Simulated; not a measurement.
**Run report: BHF4, geometry relaxation**

The run: geometry relaxation of BHF4, SMILES F.FB(F)F. Method and program: RKS PBE-D4/def2-SVP.

Figures and captions count atoms from 1; the log counts them from 0 in places.

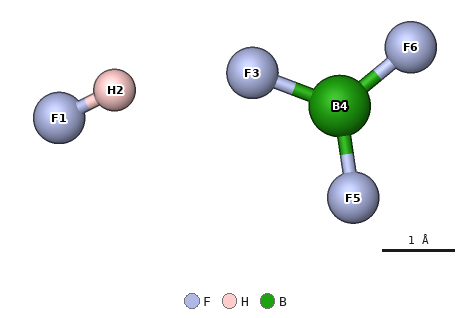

Figure 1. The input geometry (ball-and-stick view, seen on its broad side; atoms are numbered from 1 in the order of the input).

The input
```yaml
crystal:
  periodic: [false, false, false]
  atoms:
    - {symbol: F, position_ang: [-0.006500, 0.072400, -2.782100]}
    - {symbol: H, position_ang: [0.394000, 0.117900, -1.937300]}
    - {symbol: F, position_ang: [0.497100, 0.004400, 0.025200]}
    - {symbol: B, position_ang: [-0.099700, -0.050000, 1.188200]}
    - {symbol: F, position_ang: [-1.280000, 0.471800, 1.315800]}
    - {symbol: F, position_ang: [0.495000, -0.616500, 2.190200]}
basis:
  gaussian: {orbitals: def2-SVP}
hamiltonian: {xc: pbe, dispersion: d4}
relax: {f_tol: 0.03, max_steps: 250}
```

Run on 4 threads of AMD EPYC, 15 GiB of memory available, shared host.

Launched with:
```bash
dft run in.yaml --threads 4 --pin off --events-out ev --progress --plain --max-ram 9574MiB
```

Log
```
Functional definition: PBE
  name "PBE"
  cite "Perdew, Burke & Ernzerhof, Phys. Rev. Lett. 77, 3865 (1996) doi:10.1103/PhysRevLett.77.3865"
  parent pbe
  parameter kappa = 0.804
  parameter beta = 0.06672455060314922
  exchange = pbe_x(kappa = kappa, mu = beta*pi^2/3)
  correlation = pbe_c(beta = beta)
804 factors; their error is unknown
mean field evaluation 1: about -11540.6182 eV, gradient 5.2e1 eV
mean field evaluation 2: about -11534.5739 eV, gradient 8.3e1 eV
mean field evaluation 4: about -11544.3660 eV, gradient 2.0e0 eV
mean field evaluation 8: about -11544.3750 eV, gradient 2.9e-2 eV
mean field -11544.33223758 eV, -424.2463847017 hartree, gradient 8.6e-5 eV, S^2 0.000000; 0 other end points of the search recorded, 0 dependent functions left out
the calculation of the forces begins
reference -11544.33226374 eV, -424.2463856630 hartree; 21, 21 occupied and 54, 54 virtual orbitals, 804 factors
relax step   1: F+E_penalty+E_count = -11544.38853491 eV  Δ(F+E_penalty+E_count) = +0.000e0 eV  max|allowed force component| = 1.219e0 eV/Å  Δτ_max = 0.0000 Å  (22 SCF iters, accepted)
these checks for a lower state are left out or cut short: starts, cluster_reference, orbital_swaps, neighbouring_geometries, increment
804 factors; their error is unknown
mean field evaluation 16: about -11544.4171 eV, gradient 2.8e-2 eV
mean field -11544.37603231 eV, -424.2479941282 hartree, gradient 5.2e-5 eV, S^2 0.000000; 0 other end points of the search recorded, 0 dependent functions left out
[... from here on the field's lines of each further geometry are left out, up to the last ...]
relax step   2: F+E_penalty+E_count = -11544.43253236 eV  Δ(F+E_penalty+E_count) = -4.400e-2 eV  max|allowed force component| = 4.617e-1 eV/Å  Δτ_max = 0.0428 Å  (24 SCF iters, accepted)
relax step   3: F+E_penalty+E_count = -11544.36062838 eV  Δ(F+E_penalty+E_count) = +7.190e-2 eV  max|allowed force component| = 1.372e0 eV/Å  Δτ_max = 0.1246 Å  (29 SCF iters, rejected (line search))
relax step   4: F+E_penalty+E_count = -11544.44330177 eV  Δ(F+E_penalty+E_count) = -1.077e-2 eV  max|allowed force component| = 2.226e-1 eV/Å  Δτ_max = 0.0611 Å  (23 SCF iters, accepted)
relax step   5: F+E_penalty+E_count = -11544.45156491 eV  Δ(F+E_penalty+E_count) = -8.263e-3 eV  max|allowed force component| = 2.172e-1 eV/Å  Δτ_max = 0.1000 Å  (26 SCF iters, accepted)
relax step   6: F+E_penalty+E_count = -11544.46347334 eV  Δ(F+E_penalty+E_count) = -1.191e-2 eV  max|allowed force component| = 5.936e-1 eV/Å  Δτ_max = 0.1466 Å  (27 SCF iters, accepted)
relax step   7: F+E_penalty+E_count = -11544.46975248 eV  Δ(F+E_penalty+E_count) = -6.279e-3 eV  max|allowed force component| = 1.017e0 eV/Å  Δτ_max = 0.1965 Å  (28 SCF iters, accepted)
relax step   8: F+E_penalty+E_count = -11544.51435690 eV  Δ(F+E_penalty+E_count) = -4.460e-2 eV  max|allowed force component| = 1.341e-1 eV/Å  Δτ_max = 0.2000 Å  (28 SCF iters, accepted)
relax step   9: F+E_penalty+E_count = -11544.54195255 eV  Δ(F+E_penalty+E_count) = -2.760e-2 eV  max|allowed force component| = 2.985e-1 eV/Å  Δτ_max = 0.2000 Å  (29 SCF iters, accepted)
relax step  10: F+E_penalty+E_count = -11544.54397006 eV  Δ(F+E_penalty+E_count) = -2.018e-3 eV  max|allowed force component| = 1.230e0 eV/Å  Δτ_max = 0.1991 Å  (28 SCF iters, accepted)
relax step  11: F+E_penalty+E_count = -11544.61885408 eV  Δ(F+E_penalty+E_count) = -7.488e-2 eV  max|allowed force component| = 5.164e-1 eV/Å  Δτ_max = 0.1998 Å  (28 SCF iters, accepted)
relax step  12: F+E_penalty+E_count = -11544.67237135 eV  Δ(F+E_penalty+E_count) = -5.352e-2 eV  max|allowed force component| = 3.599e-1 eV/Å  Δτ_max = 0.1998 Å  (27 SCF iters, accepted)
relax step  13: F+E_penalty+E_count = -11544.70749177 eV  Δ(F+E_penalty+E_count) = -3.512e-2 eV  max|allowed force component| = 1.619e-1 eV/Å  Δτ_max = 0.1629 Å  (27 SCF iters, accepted)
relax step  14: F+E_penalty+E_count = -11544.71492749 eV  Δ(F+E_penalty+E_count) = -7.436e-3 eV  max|allowed force component| = 1.794e-1 eV/Å  Δτ_max = 0.0958 Å  (26 SCF iters, accepted)
relax step  15: F+E_penalty+E_count = -11544.71985891 eV  Δ(F+E_penalty+E_count) = -4.931e-3 eV  max|allowed force component| = 1.241e-1 eV/Å  Δτ_max = 0.0517 Å  (23 SCF iters, accepted)
relax step  16: F+E_penalty+E_count = -11544.72083960 eV  Δ(F+E_penalty+E_count) = -9.807e-4 eV  max|allowed force component| = 7.154e-2 eV/Å  Δτ_max = 0.0155 Å  (23 SCF iters, accepted)
the calculation of the forces begins
reference -11544.64881420 eV, -424.2580186780 hartree; 21, 21 occupied and 54, 54 virtual orbitals, 804 factors
relax step  17: F+E_penalty+E_count = -11544.72115313 eV  Δ(F+E_penalty+E_count) = -3.135e-4 eV  max|allowed force component| = 1.790e-2 eV/Å  Δτ_max = 0.0158 Å  (23 SCF iters, accepted)
```

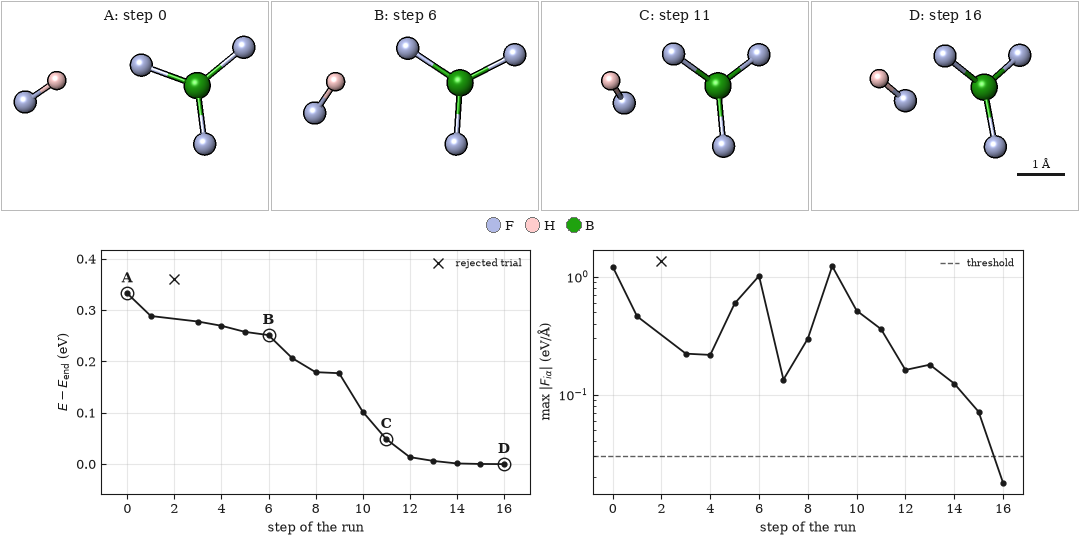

Figure 2. Frames of the relaxation (ball-and-stick view, seen at a tilt) above the curves, on which the letters mark them (the first geometry is step 0 here and step 1 in the log).

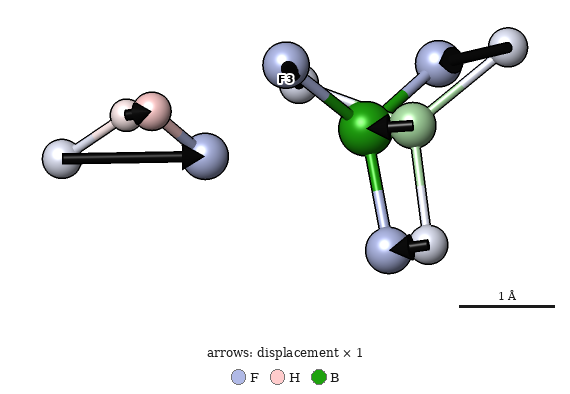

Figure 3. Start (faint) and end (solid) with the displacements as black arrows, at true length (ball-and-stick view, seen at a tilt). The two geometries are laid on each other by the best rigid fit. Over 16 geometry steps the energy falls by 0.333 eV. Largest force component: 1.2 eV/Å at the start, 0.018 eV/Å at the end. The line search rejected the trial step at point 2 (counted from 0) and went back. The atom that moves furthest after the best rigid fit is F1 (1.51 Å). Largest moves by element: F 1.51 Å, B 0.50 Å, H 0.30 Å. Among the contacts that change: F3–B4 1.308 → 1.345 Å, B4–F5 1.297 → 1.326 Å, F1–H2 0.936 → 0.940 Å. (Atoms are counted from 1 in the order of the input.)

```
804 factors; their error is unknown
mean field -11544.64878855 eV, -424.2580177352 hartree, gradient 4.5e-5 eV, S^2 0.000000; 1 other end points of the search recorded, 0 dependent functions left out
the calculation of the forces begins
reference -11544.64881420 eV, -424.2580186780 hartree; 21, 21 occupied and 54, 54 virtual orbitals, 804 factors
Total energy: -11544.72117878 eV, -424.2606780272 hartree
Atom 0 at    -0.359614    -0.457049    -1.392841 Å, force    -0.004557    -0.002307     0.002904 eV/Å
Atom 1 at     0.410416     0.020768    -1.643825 Å, force     0.005111     0.003972     0.001140 eV/Å
Atom 2 at     1.054362     0.755627     0.294296 Å, force    -0.007411    -0.006703     0.000291 eV/Å
Atom 3 at    -0.037527     0.083200     0.700099 Å, force     0.017896     0.014630    -0.011759 eV/Å
Atom 4 at    -1.171879     0.747032     0.875185 Å, force    -0.001327    -0.011290     0.004034 eV/Å
Atom 5 at     0.104142    -1.149578     1.167086 Å, force    -0.009712     0.001698     0.003390 eV/Å
Dipole moment:     0.233434     0.106718    -0.321133 e Å
```

Trajectory as extended XYZ (Å, eV, eV/Å), 17 frames, from step=1 to step=17
```
6
Properties=species:S:1:pos:R:3:forces:R:3 step=1 energy=-11544.38854
F    -0.0065    0.0724   -2.7821    0.0570   0.0062   0.1107
H     0.3940    0.1179   -1.9373   -0.0883  -0.0087  -0.0708
F     0.4971    0.0044    0.0252    0.7544   0.0234  -1.2187
B    -0.0997   -0.0500    1.1882   -0.1848   0.0573   0.0351
F    -1.2800    0.4718    1.3158   -1.1389   0.4873   0.1687
F     0.4950   -0.6165    2.1902    0.6006  -0.5655   0.9751
6
Properties=species:S:1:pos:R:3:forces:R:3 step=2 energy=-11544.43253
F    -0.0072    0.0653   -2.7680    0.0173   0.0041   0.0479
H     0.3630    0.1256   -1.9115   -0.0468  -0.0068  -0.0151
F     0.5379    0.0124    0.0150    0.3315  -0.0237  -0.4617
B    -0.0956   -0.0547    1.1765   -0.0997   0.1287   0.0728
F    -1.2881    0.4774    1.2885   -0.3951   0.1276   0.0388
F     0.4900   -0.6261    2.1995    0.1928  -0.2299   0.3172
6
Properties=species:S:1:pos:R:3:forces:R:3 step=3 energy=-11544.36063 accepted=F
F    -0.0673    0.0627   -2.7028   -0.0184   0.0054   0.0045
H     0.3167    0.1207   -1.8529   -0.0065  -0.0063   0.0223
F     0.6593    0.0282    0.0158   -0.0001   0.3949   0.5271
B    -0.0382    0.0195    1.1665   -0.8462  -1.3722  -0.1654
F    -1.3038    0.4451    1.1692    0.9078   0.1864   0.0790
F     0.4332   -0.6762    2.2042   -0.0367   0.7917  -0.4674
6
Properties=species:S:1:pos:R:3:forces:R:3 step=4 energy=-11544.44330
F    -0.0268    0.0632   -2.7443   -0.0074   0.0005   0.0183
H     0.3353    0.1251   -1.8850   -0.0174  -0.0021   0.0162
F     0.5974    0.0261    0.0139   -0.0132   0.0003   0.1417
B    -0.0822   -0.0466    1.1654   -0.1135  -0.0265   0.0426
F    -1.2954    0.4739    1.2419    0.2226  -0.0784  -0.0324
F     0.4715   -0.6417    2.2082   -0.0710   0.1063  -0.1863
6
Properties=species:S:1:pos:R:3:forces:R:3 step=5 energy=-11544.45156
F    -0.0949    0.0607   -2.6711    0.0868   0.0142   0.2172
H     0.3429    0.1312   -1.8435   -0.1162  -0.0157  -0.1861
F     0.6683    0.0377    0.0215    0.0107  -0.0001   0.1126
B    -0.0681   -0.0484    1.1359   -0.1294  -0.0153   0.0540
F    -1.2868    0.4624    1.1556    0.2006  -0.0704  -0.0298
F     0.4386   -0.6436    2.2015   -0.0524   0.0873  -0.1678
6
Properties=species:S:1:pos:R:3:forces:R:3 step=6 energy=-11544.46347
F    -0.1923    0.0500   -2.5620    0.3614   0.0580   0.5936
H     0.3505    0.1430   -1.7901   -0.3885  -0.0607  -0.5487
F     0.7724    0.0631    0.0402   -0.0226  -0.0071   0.1310
B    -0.0475   -0.0506    1.0942   -0.1210   0.0226  -0.0001
F    -1.2698    0.4464    1.0308    0.1978  -0.0707  -0.0326
F     0.3867   -0.6520    2.1869   -0.0271   0.0579  -0.1432
6
Properties=species:S:1:pos:R:3:forces:R:3 step=7 energy=-11544.46975
F    -0.3097    0.0261   -2.4063    0.9031   0.1674   1.0169
H     0.3556    0.1599   -1.7227   -0.9137  -0.1738  -0.9595
F     0.8989    0.1058    0.0658   -0.2157  -0.0243   0.3005
B    -0.0204   -0.0482    1.0381   -0.1189   0.0144  -0.1068
F    -1.2435    0.4293    0.8712    0.3703  -0.1068   0.0026
F     0.3189   -0.6728    2.1539   -0.0251   0.1231  -0.2538
6
Properties=species:S:1:pos:R:3:forces:R:3 step=8 energy=-11544.51436
F    -0.3676   -0.0376   -2.2257   -0.0009  -0.0384   0.0367
H     0.3727    0.1599   -1.6871   -0.0293   0.0209  -0.0402
F     0.9548    0.1997    0.0834   -0.0261  -0.0051   0.1341
B    -0.0146   -0.0360    0.9803    0.0443  -0.0056  -0.0186
F    -1.2199    0.4571    0.7907    0.0444  -0.0054   0.0053
F     0.2745   -0.7430    2.0583   -0.0324   0.0336  -0.1172
6
Properties=species:S:1:pos:R:3:forces:R:3 step=9 energy=-11544.54195
F    -0.3802   -0.1750   -2.1114    0.1877   0.0376   0.1775
H     0.3691    0.1739   -1.6614   -0.1928  -0.0646  -0.1474
F     0.9917    0.3423    0.1213   -0.0796  -0.0426   0.1638
B    -0.0118   -0.0075    0.9427    0.1561  -0.1271   0.0648
F    -1.1971    0.5423    0.7926    0.0005  -0.0017   0.0397
F     0.2282   -0.8760    1.9163   -0.0719   0.1984  -0.2985
6
Properties=species:S:1:pos:R:3:forces:R:3 step=10 energy=-11544.54397
F    -0.3755   -0.3210   -1.9762    1.2300   0.8652   0.6238
H     0.3638    0.2206   -1.6546   -1.2271  -0.9096  -0.5468
F     1.0154    0.4515    0.1524   -0.1430  -0.1362   0.2630
B    -0.0119    0.0129    0.9038    0.1719  -0.2759   0.1274
F    -1.1777    0.6204    0.8040    0.0833  -0.1047   0.1091
F     0.1859   -0.9844    1.7707   -0.1150   0.5612  -0.5765
6
Properties=species:S:1:pos:R:3:forces:R:3 step=11 energy=-11544.61885
F    -0.3732   -0.3798   -1.8177    0.5164   0.3177   0.2344
H     0.3759    0.1685   -1.6134   -0.5093  -0.3714  -0.1734
F     1.0272    0.5539    0.1782   -0.0308  -0.0354   0.1601
B    -0.0160    0.0394    0.8504    0.0033  -0.1206  -0.0872
F    -1.1746    0.6696    0.8182    0.0805  -0.0579   0.1056
F     0.1605   -1.0517    1.5843   -0.0602   0.2677  -0.2395
6
Properties=species:S:1:pos:R:3:forces:R:3 step=12 energy=-11544.67237
F    -0.3708   -0.4425   -1.6500    0.3599   0.2135   0.1636
H     0.3876    0.1214   -1.5859   -0.3197  -0.2444  -0.0826
F     1.0425    0.6508    0.2191   -0.0415  -0.0414   0.0515
B    -0.0247    0.0594    0.7840    0.0522  -0.0175  -0.0425
F    -1.1680    0.7163    0.8390    0.0005  -0.0306   0.0586
F     0.1333   -1.1054    1.3938   -0.0514   0.1205  -0.1485
6
Properties=species:S:1:pos:R:3:forces:R:3 step=13 energy=-11544.70749
F    -0.3425   -0.4601   -1.4906   -0.0212  -0.0288   0.0208
H     0.4130    0.0606   -1.6939   -0.0362  -0.0250   0.0591
F     1.0364    0.7138    0.2658    0.0518   0.0471   0.0770
B    -0.0390    0.0774    0.7542    0.1222   0.0796  -0.1619
F    -1.1709    0.7411    0.9014   -0.1315   0.0770   0.0038
F     0.1028   -1.1328    1.2631    0.0149  -0.1498   0.0011
6
Properties=species:S:1:pos:R:3:forces:R:3 step=14 energy=-11544.71493
F    -0.3630   -0.4785   -1.4313    0.1112   0.0946   0.0349
H     0.3993    0.0236   -1.6600   -0.0620  -0.0481   0.0056
F     1.0642    0.7629    0.3156   -0.1629  -0.1051   0.0636
B    -0.0274    0.0942    0.7313   -0.0744  -0.0553  -0.1794
F    -1.1731    0.7498    0.8751    0.1643  -0.0489   0.0473
F     0.0999   -1.1520    1.1693    0.0238   0.1628   0.0279
6
Properties=species:S:1:pos:R:3:forces:R:3 step=15 energy=-11544.71986
F    -0.3581   -0.4613   -1.3828   -0.0632  -0.0314   0.0293
H     0.3992    0.0170   -1.6625    0.0850   0.0518  -0.0258
F     1.0646    0.7640    0.3146   -0.1241  -0.0783   0.0205
B    -0.0329    0.0867    0.7023   -0.0098  -0.0094  -0.0124
F    -1.1740    0.7466    0.8678    0.1056  -0.0397   0.0008
F     0.1010   -1.1529    1.1605    0.0065   0.1069  -0.0125
6
Properties=species:S:1:pos:R:3:forces:R:3 step=16 energy=-11544.72084
F    -0.3581   -0.4567   -1.3892   -0.0354  -0.0260   0.0057
H     0.4047    0.0209   -1.6586    0.0390   0.0247  -0.0054
F     1.0568    0.7557    0.3042    0.0715   0.0454  -0.0300
B    -0.0345    0.0843    0.7027   -0.0565  -0.0371   0.0058
F    -1.1716    0.7443    0.8707   -0.0274   0.0251   0.0104
F     0.1026   -1.1485    1.1700    0.0088  -0.0320   0.0135
6
Properties=species:S:1:pos:R:3:forces:R:3 step=17 energy=-11544.72115
F    -0.3596   -0.4570   -1.3928   -0.0046  -0.0023   0.0029
H     0.4104    0.0208   -1.6438    0.0051   0.0040   0.0011
F     1.0544    0.7556    0.2943   -0.0074  -0.0067   0.0003
B    -0.0375    0.0832    0.7001    0.0179   0.0146  -0.0118
F    -1.1719    0.7470    0.8752   -0.0013  -0.0113   0.0040
F     0.1041   -1.1496    1.1671   -0.0097   0.0017   0.0034
```

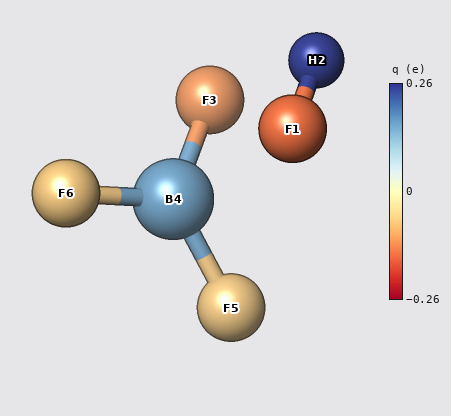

Figure 4. Mulliken charges, as the colour of each atom (ball-and-stick view, seen at a tilt; atoms are numbered from 1 in the order of the input; Mulliken charges depend strongly on the basis). By element: F −0.15 to −0.07, H +0.25 and B +0.16 e.

Results in brief

```json
{"quantity": "outcome", "value": "converged"}
{"quantity": "total energy", "value": "−11544.7212 eV"}
{"quantity": "mean-field energy", "value": "−11544.6488 eV"}
{"quantity": "dispersion energy", "value": "−0.0724 eV"}
{"quantity": "SCF solution under orbital rotations", "value": "stable"}
{"quantity": "largest force (length of the vector) at the end", "value": "0.026 eV/Å"}
{"quantity": "dipole moment", "value": "1.97 D"}
{"quantity": "wall time", "value": "3.7 s (CPU time 12 s)"}
{"quantity": "peak memory", "value": "0.16 GiB"}
```
